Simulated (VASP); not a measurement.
# Dielectric function of Ba2HN, part 3 of 3

What does the band structure of Ba2HN give for its optical response? The cell has space group R-3m. The start is a cell from a database of measured crystal structures.

VASP 6.6.1, plane waves and PAW; the level of theory is named at each step.

So far, gap on the k-mesh (eV): step 2 (ground state) 1.21; step 3 (spectrum) 1.16.

**5. Spectrum at PBE+SOC**

This step: PBE, spin-orbit coupling; plane waves and PAW (Ba_sv_GW, N, H) (VASP 6.6.1).

The spectrum is made again with PBE and spin-orbit coupling, on a coarser mesh.

Input file INCAR:

```
SYSTEM = Ba2HN
PREC = Accurate
ENCUT = 520
EDIFF = 1E-07
NELM = 100
ISMEAR = 0
SIGMA = 0.05
LREAL = .FALSE.
ALGO = Normal
GGA = PE
LNONCOLLINEAR = .TRUE.
MAGMOM = 0 0 0 0 0 0 0 0 0 0 0 0
NBANDS = 112
GGA_COMPAT = .FALSE.
LASPH = .TRUE.
LSORBIT = .TRUE.
LWAVE = .FALSE.
LCHARG = .FALSE.
KPAR = 4
LOPTICS = .TRUE.
NEDOS = 2000
CSHIFT = 0.1
```

Input file POSCAR:

```
Ba2HN
1.0
    2.0130000000      1.1622060919      6.8310000000
   -2.0130000000      1.1622060919      6.8310000000
    0.0000000000     -2.3244121838      6.8310000000
Ba N H
2 1 1
Direct
    0.7599600000      0.7599600000      0.7599600000
    0.2400400000      0.2400400000      0.2400400000
    0.5000000000      0.5000000000      0.5000000000
    0.0000000000      0.0000000000      0.0000000000
```

Input file KPOINTS:

```
Automatic mesh
0
Gamma
7 7 7
0 0 0
```

Potentials, in the order of the species: Ba_sv_GW, N and H (PBE family, release 64).

On the command line:

```
$ mpirun -np 4 vasp_ncl
```

Output:

```text
[... set-up lines as in an earlier step ...]
 entering main loop
       N       E                     dE             d eps       ncg     rms          rms(c)
DAV:   1     0.262106674459E+03    0.26211E+03   -0.75813E+03  9856   0.424E+02
DAV:   2     0.130637736979E+02   -0.24904E+03   -0.21370E+03 10160   0.155E+02
DAV:   3    -0.246857149525E+02   -0.37749E+02   -0.35707E+02 10968   0.631E+01
DAV:   4    -0.270830009547E+02   -0.23973E+01   -0.23661E+01 15744   0.196E+01
DAV:   5    -0.271176538834E+02   -0.34653E-01   -0.34634E-01 15520   0.399E+00    0.157E+01
DAV:   6    -0.215197647055E+02    0.55979E+01   -0.50553E+00 16528   0.106E+01    0.101E+01
DAV:   7    -0.208899445813E+02    0.62982E+00   -0.16660E+00 14624   0.483E+00    0.566E+00
DAV:   8    -0.207573583343E+02    0.13259E+00   -0.62558E-01 13440   0.259E+00    0.221E+00
DAV:   9    -0.207444601812E+02    0.12898E-01   -0.54498E-02 13800   0.821E-01    0.110E+00
DAV:  10    -0.207463655519E+02   -0.19054E-02   -0.99307E-03 14576   0.296E-01    0.558E-01
DAV:  11    -0.207478784454E+02   -0.15129E-02   -0.30520E-03 13400   0.176E-01    0.214E-01
DAV:  12    -0.207474153397E+02    0.46311E-03   -0.90205E-04 14792   0.129E-01    0.794E-02
DAV:  13    -0.207474232355E+02   -0.78958E-05   -0.14120E-04 13904   0.398E-02    0.528E-02
DAV:  14    -0.207474517620E+02   -0.28526E-04   -0.56478E-05 13608   0.254E-02    0.208E-02
DAV:  15    -0.207474581385E+02   -0.63766E-05   -0.15512E-05 12096   0.139E-02    0.146E-02
DAV:  16    -0.207474575465E+02    0.59208E-06   -0.79218E-07 14160   0.315E-03    0.737E-03
DAV:  17    -0.207474575170E+02    0.29507E-07   -0.89656E-07 12152   0.243E-03
   1 F= -.20747458E+02 E0= -.20747458E+02  d E =-.161031E-10  mag=    -0.0000     0.0000     0.0000
 optical routines
 imaginary and real dielectric function
 recalculating local potential from charge density
 direction            1
 direction            2
 direction            3
```

Run time: 13 min. Hardware: 4 MPI ranks of Intel Xeon 6975P-C (Granite Rapids), shared host; peak memory 6.4 GiB; 44 min of CPU time.

Parts of OUTCAR (step 5):

```text
   k-points           NKPTS =     44   k-points in BZ     NKDIM =     44   number of bands    NBANDS=    112

   NELECT =      26.0000    total number of electrons

 E-fermi :   4.4476

 k-point     1 :       0.0000    0.0000    0.0000
  band No.  band energies     occupation
    ...
     22       2.7767      1.00000
     23       3.6018      1.00000
     24       3.6018      1.00000
     25       3.6145      1.00000
     26       3.6145      1.00000
     27       7.4145      0.00000
     28       7.4145      0.00000
     29       7.5468      0.00000
     30       7.5468      0.00000
     31       7.8021      0.00000
    ...

  Total       -0.0035278     -0.0035278      0.1961290      0.0000000     -0.0000000      0.0000000
  in kB       -0.0589456     -0.0589456      3.2771025      0.0000000     -0.0000000      0.0000000
  external PRESSURE =       1.0530704 kB  Pullay stress =       0.0000000 kB

 POSITION                                       TOTAL-FORCE (eV/Angst)
 -----------------------------------------------------------------------------------
      0.00000      0.00000     15.57386        -0.000000     -0.000000      0.066784
      0.00000      0.00000      4.91914        -0.000000      0.000000     -0.066784
      0.00000      0.00000     10.24650         0.000000     -0.000000      0.000000
      0.00000      0.00000      0.00000        -0.000000     -0.000000      0.000000
 -----------------------------------------------------------------------------------
    total drift:                                0.000000      0.000000     -0.000000

  FREE ENERGIE OF THE ION-ELECTRON SYSTEM (eV)
  ---------------------------------------------------
  free  energy   TOTEN  =       -20.7474575170 eV

  energy  without entropy=      -20.7474575169  energy(sigma->0) =      -20.74745752

 plasma frequency squared (from intraband transitions) (eV^2)
  --------------------------------------------------------------------------------------
       0.000       0.000       0.000
       0.000       0.000       0.000
       0.000       0.000       0.000

 Spin-Orbit-Coupling matrix elements
 Ion:    1  E_soc:     -0.4584086
 Ion:    2  E_soc:     -0.4584086
 Ion:    3  E_soc:     -0.0002377
 Ion:    4  E_soc:     -0.0000000

[... 7 parts as in an earlier step ...]

[... 8 further parts left out ...]
```

LASPH is switched on together with spin-orbit coupling, so the change from the scalar run holds both.

Numbers from this step:

```yaml
free_energy_toten: -20.75 eV
fermi_energy: 4.448 eV
pressure: 0.1053 GPa
gap_on_the_k_mesh: 1.193 eV
least_direct_gap_on_the_k_mesh: 1.347 eV
```

On-site spin-orbit energy by atom:

```
atom  on-site spin-orbit energy (eV)
 Ba1                          -0.458
 Ba2                          -0.458
  N3                           0.000
  H4                           0.000
```

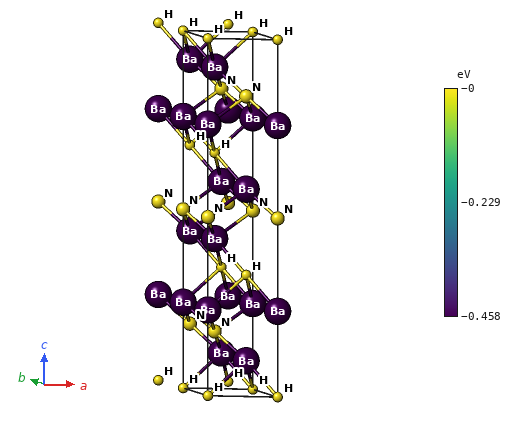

Atoms coloured by on-site spin-orbit energy. Bonds to atoms that aren't drawn are left out. 1×2×1 conventional cells are drawn. Some periodic images of atoms are drawn too.

The imaginary dielectric function has structure finer than the step of the table below, so its rows give means over 1 eV, whole bins alone (the curve runs from 0 to 25.0 eV). Peaks (eV: height): xx 2.8: 6.63, 4.7: 6.08, 15.3: 2.46; zz 2.4: 10.5, 5.9: 5.85, 6.9: 5.74, 15.7: 2.54.

Absorption under the direct gap is the tail of the CSHIFT broadening, and fine structure depends on the mesh. Table of imaginary dielectric function by photon energy; means over each step:

```
photon energy (eV)     xx     zz
                 1  0.321  0.325
                 2   3.98   4.87
                 3   6.26   6.73
                 4   5.15   3.27
                 5   5.45   3.78
                 6   3.97   5.07
                 7   3.26   4.84
                 8   2.50   2.58
                 9   1.76   1.36
                10   1.36   1.01
                11  0.670  0.473
                12  0.887  0.671
                13   1.71   1.41
                14   1.72   1.99
                15   2.26   2.03
                16   2.10   2.40
                17   2.08   2.28
                18   1.86   2.12
                19   1.86   2.01
                20   1.32   1.39
                21   1.23   1.10
                22  0.688  0.588
                23  0.497  0.361
                24  0.301  0.205
```

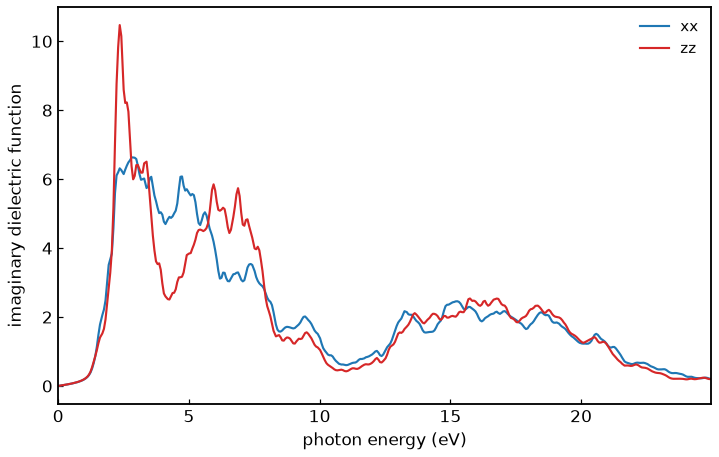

Imaginary dielectric function against photon energy.

Real dielectric function against photon energy:

```
photon energy (eV)      xx      zz
               0.0    7.21    7.24
               2.5    7.26    5.16
               5.0    1.89    3.72
               7.5   0.161  -0.799
              10.0  0.0599  0.0983
              12.5    2.00    2.10
              15.0    1.41    1.44
              17.5   0.266   0.338
              20.0  -0.219  -0.439
              22.5  -0.286  -0.331
```

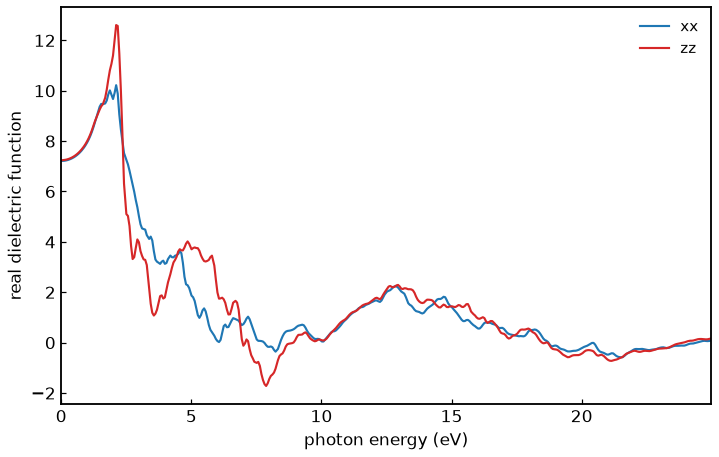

Real dielectric function, plotted against photon energy.

**6. Outcome**

| Quantity | Value |
| --- | --- |
| PBE, independent particles | eps xx at zero frequency 7.20, centre of weight of eps2 xx, over the range kept, at 9.31 eV, mesh 9×9×9 |
| PBE with spin-orbit coupling, independent particles | eps xx at zero frequency 7.21, centre of weight of eps2 xx, over the range kept, at 9.30 eV, mesh 7×7×7 |
| PBE, with local fields | eps 6.95, 6.95, 6.28 |

What this shows: Local fields, and the bands above those summed, take the mean static value from 7.20 to 6.73. Excitons and quasiparticle shifts are absent, so the onset can't be set against measurement and its shape can differ.

[Lines on the potential files, build, host, timing and source positions are cut from VASP's logs without a mark.]

[Logs are printed without paths, hosts, clocks, repeated set-up lines and the standing remarks that a program may print on its own settings, such as how far it seeks lower states.]

[Hosts, paths, dates, database ids (printed as entryN), source tags and the programs' standing remarks are cut or masked in the printed files.]
